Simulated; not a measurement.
# Lattice dynamics of BaTiO3 (Pm-3m)

Aim: the phonons of BaTiO3 (Pm-3m) at a cell relaxed beforehand at this level.

Program: an electronic-structure code. Level of theory: DFT PBEsol, scalar-relativistic, plane waves, PAW. Results are calculated unless marked as measured.

**1. Starting point**

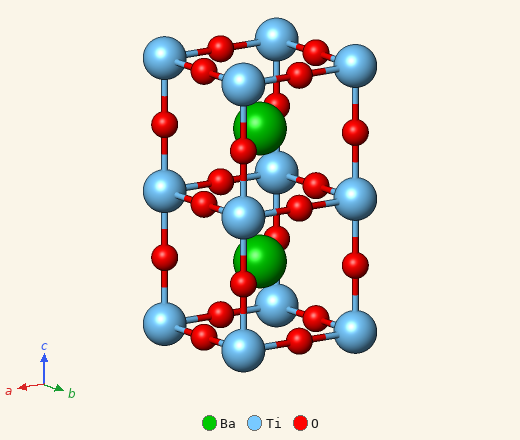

The starting structure, seen from a free direction (barium green, titanium blue, oxygen red). 1×1×2 cells are drawn. Some periodic images of atoms are drawn too.

**2. Modes at Γ**

The cell comes from relaxations at this level that are not shown. The zone centre is the only wavevector solved here; it holds the modes that light can see, as far as symmetry allows. The response to a homogeneous field gives the Born charges and the dielectric tensor, and its change with displacement the Raman tensors.

input.yaml

```yaml
crystal:
  lattice:
    - [3.9698861529, 0.0, 0.0]
    - [0.0, 3.9698861529, 0.0]
    - [0.0, 0.0, 3.9698861529]
  atoms:
    - { symbol: Ba, position: [0.5, 0.5, 0.5] }
    - { symbol: Ti, position: [0.0, 0.0, 0.0] }
    - { symbol: O, position: [0.5, 0.0, 0.0] }
    - { symbol: O, position: [0.0, 0.5, 0.0] }
    - { symbol: O, position: [0.0, 0.0, 0.5] }
kpoints:
  mp_grid: { grid: [8, 8, 8] }
hamiltonian:
  xc: pbesol
scf:
  occupations: { method: fixed }
output:
  eigenvalues: true
phonons:
  method: dfpt
  dielectric: true
  rigid_motions: translations
  raman: true
```

Run with:

```
dft run input.yaml --threads 4 --pin off --max-ram 7168MiB --backend cpu --events-out ev --progress --plain --runs-dir out
```

Numbers of over 12 decimals in the logs are rounded to 6 here.

The log of the run:

```text
Engine: dft, aarch64-unknown-linux-gnu
Pseudopotentials: kind: paw
Pseudopotential: Ba, paw, valence charge 10, recommended cutoff 420 eV (normal), Ba.paw
Pseudopotential: Ti, paw, valence charge 12, recommended cutoff 420 eV (normal), Ti.paw
Pseudopotential: O, paw, valence charge 6, recommended cutoff 420 eV (normal), O.paw
Functional definition: PBEsol
  exchange = pbesol_x
  correlation = pbesol_c
Crystal: 5 atoms, lattice volume = 62.565 Å³
Basis set: ecut = 420 eV, 1237 PW (Γ), exchange–correlation on 54×54×54 points (8 copies of the dense FFT grid, shifted against one another)
Bands: 25, of which v1, the nominal top of the filled ones, is band 20 counted from 1 (19 counted from 0)
Symmetry: 48 space group operations
k-points: 170 of 512 (irreducible under 2 space group operations, time reversal used)
Non-local potential: Ba, projectors of the file, l = 0: 3, l = 1: 2, l = 2: 2, l = 3: 2
Non-local potential: Ti, projectors of the file, l = 0: 3, l = 1: 2, l = 2: 3, l = 3: 1
Non-local potential: O, projectors of the file, l = 0: 2, l = 1: 2, l = 2: 1
PAW form: soft (Blöchl's): semilocal exchange-correlation on the pseudo side does not see the compensation charge
PAW frozen core: Ba, regenerated for the run's functional, and the local potential with it (the file was generated under x = pbe(κ = 0.804, μ = 0.219515), c = pbe(β = 0.066725))
PAW frozen core: Ti, regenerated for the run's functional, and the local potential with it (the file was generated under x = pbe(κ = 0.804, μ = 0.219515), c = pbe(β = 0.066725))
PAW frozen core: O, regenerated for the run's functional, and the local potential with it (the file was generated under x = pbe(κ = 0.804, μ = 0.219515), c = pbe(β = 0.066725))
PAW one-centre angular grid: Ba, 194 points (default); XC on 64 Gauss nodes
PAW one-centre angular grid: Ti, 590 points (default); XC on 64 Gauss nodes
PAW one-centre angular grid: O, 110 points (default); XC on 64 Gauss nodes
Initial density: superposition of atomic densities (neutral atoms: chi_scale 0, normalization atom), corrected by the library's trained network
Initial wavefunctions: pseudopotential atomic-orbital guess
Functional: x = pbesol(κ = 0.804, μ = 0.123457), c = pbesol(β = 0.046)
SCF iter   1: F=—  HF=-10027.496022 eV  |F-HF|=—  |Δ(HF+E_count)|=         —  Δρ=1.69e-2  dr2=1.54e-1  ethr=1.77e-3  ⟨swp⟩=4.4  Hψ=17932  notcnv=0  defer=358
preconditioner: auto → Resta (q_TF=auto, 2.532 Å⁻¹)  ε∞=5.9  [insulator: Δε(μ)=1.625 eV  Ē_g=11.949 eV  n_scr=18 (ndim 8)  ℏωp=26.6 eV  f_vac=0.000  ε∞_Penn≈5.9]
SCF iter   2: F=—  HF=-10027.469962 eV  |F-HF|=—  |Δ(HF+E_count)|=   2.61e-2  Δρ=8.14e-3  dr2=4.05e-2  ethr=3.84e-4  ⟨swp⟩=2.0  Hψ=7709  notcnv=0  defer=389
SCF iter   3: F=—  HF=-10027.462768 eV  |F-HF|=—  |Δ(HF+E_count)|=   7.19e-3  Δρ=1.93e-3  dr2=2.02e-3  ethr=1.01e-4  ⟨swp⟩=2.7  Hψ=6219  notcnv=0  defer=436
SCF iter   4: F=—  HF=-10027.462483 eV  |F-HF|=—  |Δ(HF+E_count)|=   2.85e-4  Δρ=6.33e-4  dr2=1.69e-4  ethr=5.05e-6  ⟨swp⟩=2.1  Hψ=7817  notcnv=0  defer=486
SCF iter   5: F=—  HF=-10027.462517 eV  |F-HF|=—  |Δ(HF+E_count)|=   3.42e-5  Δρ=1.35e-4  dr2=1.26e-5  ethr=4.22e-7  ⟨swp⟩=2.5  Hψ=6853  notcnv=0  defer=491
SCF iter   6: F=—  HF=-10027.462518 eV  |F-HF|=—  |Δ(HF+E_count)|=   8.96e-7  Δρ=4.57e-5  dr2=1.33e-6  ethr=3.16e-8  ⟨swp⟩=2.0  Hψ=6941  notcnv=0  defer=171
SCF iter   7: F=—  HF=-10027.462518 eV  |F-HF|=—  |Δ(HF+E_count)|=   2.05e-7  Δρ=7.47e-6  dr2=3.08e-8  ethr=3.34e-9  ⟨swp⟩=2.1  Hψ=6557  notcnv=0  defer=170
SCF iter   8: F=—  HF=-10027.462518 eV  |F-HF|=—  |Δ(HF+E_count)|=   7.47e-9  Δρ=8.90e-7  dr2=4.95e-10  ethr=7.71e-11  ⟨swp⟩=2.0  Hψ=7057  notcnv=0  defer=170
SCF iter   9: F=-10027.462518 eV  HF=-10027.462518 eV  |F-HF|=3.64e-12  |Δ(HF+E_count)|=  1.71e-10  Δρ=1.43e-7  dr2=1.26e-11  ethr=1.00e-12  ⟨swp⟩=12.5  Hψ=30235  notcnv=0
SCF 1 converged in 9 iterations: F = -10027.462518 eV  dr2 = 1.26e-11
  greatest PAW one-centre occupation: 0.999 electrons in one spin orbital (limit 2), on the Ti atom at site 1 (counted from 0), in its partial waves of l = 0
DFPT response loops at Γ: preconditioner auto → none (the input reference at scf.mixing.eps_inf says where Resta's filter doesn't serve); β = 0.50; Broyden in place of MSR1
── the response to a field inside a basis, on 8×8×8 k-points: an SCF that follows is theirs, and a resumed run solves both again ──
Bands: 21, of which v1, the nominal top of the filled ones, is band 20 counted from 1 (19 counted from 0)
k-points: 20
Initial density: handed on by an earlier stage of this run
Initial wavefunctions: pseudopotential atomic-orbital guess (no wavefunctions were taken with the density)
Eigensolver: Dense (20 Hₖ)
SCF iter   1: F=—  HF=-10027.458643 eV  |F-HF|=—  |Δ(HF+E_count)|=         —  Δρ=4.90e-4  dr2=2.95e-5  ethr=1.00e-1
preconditioner: auto → Resta (q_TF=auto, 2.532 Å⁻¹)  ε∞=7.3  [insulator: Δε(μ)=1.974 eV  Ē_g=10.600 eV  n_scr=18 (ndim 8)  ℏωp=26.6 eV  f_vac=0.000  ε∞_Penn≈7.3]
SCF iter   2: F=—  HF=-10027.458641 eV  |F-HF|=—  |Δ(HF+E_count)|=   1.89e-6  Δρ=2.22e-4  dr2=1.36e-5  ethr=7.36e-8
SCF iter   3: F=—  HF=-10027.458641 eV  |F-HF|=—  |Δ(HF+E_count)|=   1.36e-7  Δρ=1.22e-4  dr2=2.79e-6  ethr=3.39e-8
SCF iter   4: F=—  HF=-10027.458641 eV  |F-HF|=—  |Δ(HF+E_count)|=   4.71e-8  Δρ=2.10e-5  dr2=1.55e-7  ethr=6.97e-9
SCF iter   5: F=—  HF=-10027.458641 eV  |F-HF|=—  |Δ(HF+E_count)|=   1.52e-8  Δρ=3.46e-6  dr2=1.22e-8  ethr=3.88e-10
SCF iter   6: F=—  HF=-10027.458641 eV  |F-HF|=—  |Δ(HF+E_count)|=   2.28e-9  Δρ=8.82e-7  dr2=5.17e-10  ethr=3.04e-11
SCF iter   7: F=-10027.458641 eV  HF=-10027.458641 eV  |F-HF|=1.09e-11  |Δ(HF+E_count)|=  1.82e-11  Δρ=1.73e-7  dr2=2.27e-11  ethr=1.29e-12
SCF 1 converged in 7 iterations: F = -10027.458641 eV  dr2 = 2.27e-11
DFPT response loops at Γ: mixed as the last ones told, above
DFPT response loops at Γ: mixed as the last ones told, above
SCF converged after 9 iterations
Free energy (F): -10027.462518 eV
Harris-Foulkes:  -10027.462518 eV  (|F-HF|=3.64e-12)
Internal energy: -10027.462518 eV  (E = F + TS)
E sigma→0 (E₀):  -10027.462518 eV
Fermi energy:    10.508798 eV
--- Per-component energies (eV) ---
  E_band       = -129.625273
  E_kinetic    = 969.250689
  E_local      = -2060.413132  (includes V_loc(G=0)·N_el)
  E_nonlocal   = 206.952582
  E_hartree    = 804.008039
  E_xc         = -486.768823
  E_vxc        = -543.795360  (∫ρ·V_xc dr)
  E_paw        = -6616.850928  (= ΣΔE_a)
  E_vpaw       = -309.643519  (= ΣTr[D̂ρ^β])
  E_aug_tail   = 0.007472  (compensation charges beyond the density's cutoff)
  E_ewald      = -2844.045097
  E_core_change = 0.396681  (= ΣΔE_core)
  E_smearing   = -0.000000  (= −TS)
  E_closure    = 0.000000  (closes the sum)
  Σ components = -10027.462518   (vs F -10027.462518, Δ=0.00e0)
--- Band table (eV; the first three rows and the last of 170) ---
  k-point 0: bands = [... 16 lower, 9.3388, 10.4315, 10.4315, 10.4315, 12.3251, 12.3251, 12.3251, 14.6886, ... 1 higher]
  k-point 1: bands = [... 16 lower, 9.1999, 10.0238, 10.3104, 10.3104, 12.3452, 12.6612, 12.6612, 14.6903, ... 1 higher]
  k-point 2: bands = [... 16 lower, 8.8989, 9.2940, 10.0853, 10.0853, 12.3947, 13.3406, 13.3406, 14.6931, ... 1 higher]
  k-point 169: bands = [... 16 lower, 8.1774, 10.5088, 10.5088, 10.5088, 14.8902, 14.8902, 14.8902, 17.3726, ... 1 higher]
--- Phonons (Γ-DFPT): 4 representative perturbations + reference, on 170 of 512 k-points (Σ response iterations 13) ---
  k mesh reduced under 2 symmetry operations, with k and −k counted as one. Each operation leaves every solved perturbation unchanged. A smaller set is not considered because the run solves the response to a homogeneous field
  ASR residual: 1.359e-4 → 0.000e0 eV/Å²; symmetrization residual: 2.064e-6 eV/Å²
  ASR residual per site (eV/Å²): 1.64e-5 2.14e-5 1.36e-4 1.36e-4 1.36e-4
  Γ frequencies (cm⁻¹): -187.88 -187.88 -187.88 0.00 0.00 0.00 172.61 172.61 172.61 280.80 280.80 280.80 467.19 467.19 467.19
  ε∞ (high-frequency dielectric tensor):
        6.727121     0.000000     0.000000
        0.000000     6.727121     0.000000
        0.000000     0.000000     6.727121
  softest optical mode at Γ: -187.88 cm⁻¹; the repairs (sum rule, projections) moved no ω² at Γ by more than (1.68 cm⁻¹)²
  Born effective charges Z* (e; rows j = field, columns β = displacement):
    site 0:
         2.77822    0.00000   -0.00000
         0.00000    2.77822    0.00000
        -0.00000    0.00000    2.77822
    site 1:
         7.34149    0.00000   -0.00000
         0.00000    7.34149    0.00000
        -0.00000    0.00000    7.34149
    site 2:
        -5.80473   -0.00000   -0.00000
         0.00000   -2.15749    0.00000
        -0.00000    0.00000   -2.15749
    site 3:
        -2.15749    0.00000    0.00000
         0.00000   -5.80473    0.00000
         0.00000    0.00000   -2.15749
    site 4:
        -2.15749   -0.00000    0.00000
        -0.00000   -2.15749    0.00000
         0.00000    0.00000   -5.80473
  Z* charge neutrality: 2.248e-4 e pre-enforcement
  solved inside a basis spanned on kpoints, on 8×8×8 k-points transformed towards the longest dipole: ε∞ is read to err by 1.9e-2, Z* by 2.4e-2 e (field_mesh: kpoints solves on kpoints); Z* is corrected for what the basis lacks
  Raman tensors (in the event stream and the table raman_tensors.tsv): an entry may err by 1.8e-3 Å², one of the second-order susceptibility by 7.6e-19 pm/V (basis, points and sum rule); their sum over the sites missed zero by 1.221e-20 Å² ahead of its enforcement
  optical modes at Γ without the LO–TO term, one row a degenerate level:
      ω (cm⁻¹)  modes    IR ((D/Å)²/amu)  static Raman (Å⁴/amu)  depolarisation
       -187.88      3           253.1055                 0.0000               —
        172.61      3             6.6931                 0.0000               —
        280.80      3             0.0000                 0.0000               —
        467.19      3             8.0623                 0.0000               —
  optical modes at Γ + LO–TO along q̂ = [1.0000, 0.0000, 0.0000]:
      ω (cm⁻¹)  modes    IR ((D/Å)²/amu)  static Raman (Å⁴/amu)  depolarisation
       -187.88      2           168.7370                 0.0000               —
        166.77      1             0.0661                 0.0000               —
        172.61      2             4.4621                 0.0000               —
        280.80      3             0.0000                 0.0000               —
        449.99      1             3.1482                 0.0000               —
        467.19      2             5.3749                 0.0000               —
        659.48      1            86.0727                 0.0000               —
  optical modes at Γ + LO–TO along q̂ = [0.0000, 1.0000, 0.0000]:
      ω (cm⁻¹)  modes    IR ((D/Å)²/amu)  static Raman (Å⁴/amu)  depolarisation
       -187.88      2           168.7370                 0.0000               —
        166.77      1             0.0661                 0.0000               —
        172.61      2             4.4621                 0.0000               —
        280.80      3             0.0000                 0.0000               —
        449.99      1             3.1482                 0.0000               —
        467.19      2             5.3749                 0.0000               —
        659.48      1            86.0727                 0.0000               —
  optical modes at Γ + LO–TO along q̂ = [0.0000, 0.0000, 1.0000]:
      ω (cm⁻¹)  modes    IR ((D/Å)²/amu)  static Raman (Å⁴/amu)  depolarisation
       -187.88      2           168.7370                 0.0000               —
        166.77      1             0.0661                 0.0000               —
        172.61      2             4.4621                 0.0000               —
        280.80      3             0.0000                 0.0000               —
        449.99      1             3.1482                 0.0000               —
        467.19      2             5.3749                 0.0000               —
        659.48      1            86.0727                 0.0000               —
```

It took 4.2 min on 4 threads of Arm Neoverse N1, shared host; peak memory 1.4 GiB; 14 min of CPU time.

Reading the cycles: dr2 is the Hartree energy of the density residual (eV), the measure of convergence; HF is the Harris–Foulkes estimate of the energy, which meets the free energy F at convergence.

Numbers from this step:

| Quantity | Value |
| --- | --- |
| gap on the k-mesh | 1.816 eV |
| volume per atom | 12.51 Å³ |
| sum-rule residual before enforcement | 1.36e-4 eV/Å² |
| miss of the charge sum rule | 2.25e-4 e |
| estimated error of the dielectric tensor | 0.01883 |
| estimated error of the Born charges | 0.02384 e |
| point group | m-3m |
| highest optical mode at the zone centre (no LO-TO term) | 467.2 cm⁻¹ |
| lowest optical zone-centre mode | -187.9 cm⁻¹ |
| mean high-frequency dielectric constant | 6.727 |
| largest Born charge (third of the trace) | 7.341 e |
| top of the zone-centre spectrum with the field | 659.5 cm⁻¹ |

Without the LO-TO term. Patterns of degenerate modes are one choice out of their space. The modes at Γ (shares of kinetic energy by element, %) (negative means imaginary):

```tsv
mode	frequency (cm⁻¹)	symmetry	Ba %	Ti %	O %
1	-187.9	T1u	0	46	54
2	-187.9	T1u	0	46	54
3	-187.9	T1u	0	46	54
4	0.0	acoustic	59	21	21
5	0.0	acoustic	59	21	21
6	0.0	acoustic	59	21	21
7	172.6	T1u	41	31	28
8	172.6	T1u	41	31	28
9	172.6	T1u	41	31	28
10	280.8	T2u	0	0	100
11	280.8	T2u	0	0	100
12	280.8	T2u	0	0	100
13	467.2	T1u	0	3	97
14	467.2	T1u	0	3	97
15	467.2	T1u	0	3	97
```

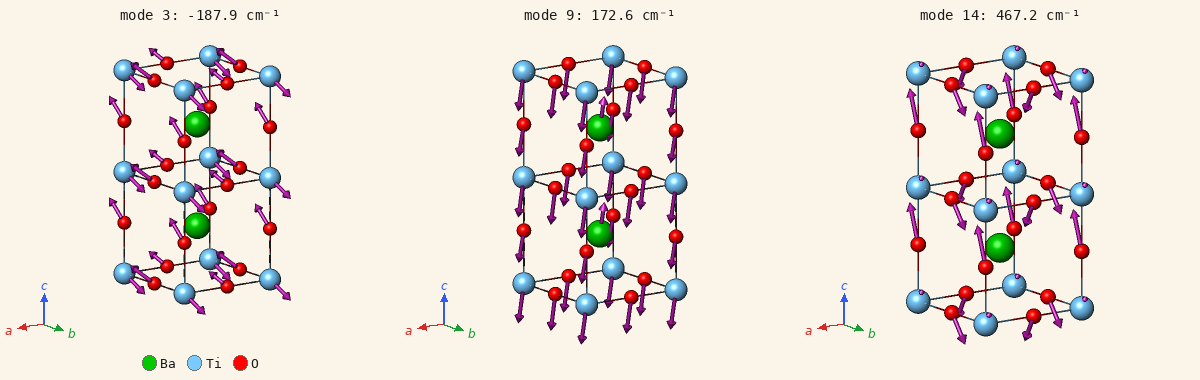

Displacement patterns of modes 3, 9 and 14 at Γ; arrows are exaggerated. 1×1×2 cells are drawn. Some periodic images of atoms are drawn too.

Optical modes at the zone centre, without and with the macroscopic field of the longitudinal modes; each column is sorted by frequency, so a row need not hold one and the same mode. Modes with and without the field, by row:

```tsv
rank among optical modes	no field (cm⁻¹)	q along (1, 0, 0) (cm⁻¹)
1	-187.9	-187.9
2	-187.9	-187.9
3	-187.9	166.8
4	172.6	172.6
5	172.6	172.6
6	172.6	280.8
7	280.8	280.8
8	280.8	280.8
9	280.8	450
10	467.2	467.2
11	467.2	467.2
12	467.2	659.5
```

Born charge (rows field, columns displacement) (e), principal values of the symmetric part by kind of site:

```tsv
atom	atoms with these values	low	middle	high	mean
Ba1	1	2.78	2.78	2.78	2.78
Ti2	1	7.34	7.34	7.34	7.34
O3	3	-5.80	-2.16	-2.16	-3.37
```

In full for O3:

```
-5.80  0.00  0.00
 0.00 -2.16  0.00
 0.00  0.00 -2.16
```

High-frequency dielectric tensor:

```
6.73 0.00 0.00
0.00 6.73 0.00
0.00 0.00 6.73
```

Transverse modes; imaginary modes are left out. Infrared lines, with heights relative to the strongest:

```tsv
position (cm⁻¹)	label	relative intensity
173	T1u	83
281	T2u	0.0
467	T1u	100
```

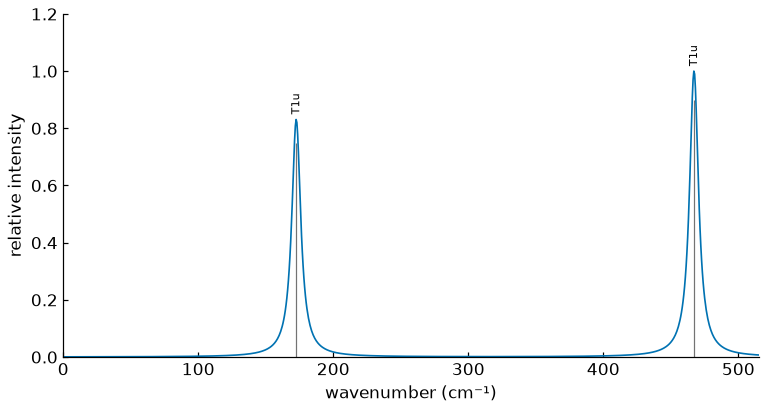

The infrared spectrum, broadened with Lorentzians of width 8 cm⁻¹; bars mark the lines.

Before it was imposed, the acoustic sum rule was missed by 1.4e-4 eV/Å² and the charge sum rule by 2.2e-4 e. Small misses are needed for a sound result but don't prove that mesh and cutoff are converged. The lowest optical mode is imaginary, 187.9i cm⁻¹, so the energy falls along it.

**3. Another isotope, element Ba, natural mass 137.327 amu**

An isotope changes the mass and not the force constants, so no new electronic calculation is needed; the shifts show which modes move this element.

The same force constants with the mass of Ba changed from 137.327 to 133.905 u (phonopy, no LO-TO term). Both lists are sorted by frequency; levels can cross, so a row need not hold one and the same mode. Modes under 3 cm⁻¹ are left out. Isotope shifts, by row:

```tsv
q	rank	natural mass (cm⁻¹)	changed mass (cm⁻¹)
0 0 0	1	-187.9	-187.9
0 0 0	2	-187.9	-187.9
0 0 0	3	-187.9	-187.9
0 0 0	7	172.6	173.5
0 0 0	8	172.6	173.5
0 0 0	9	172.6	173.5
0 0 0	10	280.8	280.8
0 0 0	11	280.8	280.8
0 0 0	12	280.8	280.8
0 0 0	13	467.2	467.2
0 0 0	14	467.2	467.2
0 0 0	15	467.2	467.2
```

A mode of this element alone would shift by +1.27 %. The highest zone-centre frequency without the field goes from 467.2 to 467.2 cm⁻¹ (+0.0 %).

**4. Isotope substitution, element O, natural mass 15.999 amu**

The same for O, from 16.00 to 18.00 u.

A mode of this element alone would shift by -5.72 %. The highest zone-centre frequency without the field goes from 467.2 to 441.3 cm⁻¹ (-5.5 %).

**5. Isotope substitution, element Ti, natural mass 47.867 amu**

The same for Ti, from 47.87 to 49.94 u.

A mode of this element alone would shift by -2.10 %. The highest zone-centre frequency without the field goes from 467.2 to 466.9 cm⁻¹ (-0.1 %).

**6. Outcome**

* space group (within 0.01 Å): Pm-3m
* volume per atom: 12.5 Å³
* gap on the k-mesh: 1.82 eV
* highest optical mode at the zone centre (no LO-TO term): 467 cm⁻¹
* top of the zone-centre spectrum with the field: 659 cm⁻¹
* lowest optical zone-centre mode: -188 cm⁻¹
* mean high-frequency dielectric constant: 6.73
* largest Born charge (third of the trace): 7.34 e
* imaginary modes at Γ (the only wavevector solved): yes

In words: A zone-centre mode is imaginary (187.9i cm⁻¹), so this structure is not a minimum of the energy. Without the field, the optical modes at Γ span -188 to 467 cm⁻¹ (negative means imaginary). The dispersion is not part of this account. The highest mode in this list at Γ, 467.2 cm⁻¹, is mostly motion of O (97 % of the kinetic energy). With the macroscopic field of the longitudinal modes the top of the zone-centre spectrum lies at 659 cm⁻¹, against 467 cm⁻¹ without it. Among the real modes, the strongest infrared line is at 467 cm⁻¹. Spin-orbit coupling is left out, which can matter for the heavy elements here. These are harmonic frequencies at zero temperature: anharmonic shifts, linewidths and thermal expansion are left out.

[Logs are printed without paths, hosts, clocks, repeated set-up lines and the standing remarks that a program may print on its own settings, such as how far it seeks lower states.]

[Hosts, paths, dates, database ids (printed as entryN), source tags and the programs' standing remarks are cut or masked in the printed files.]
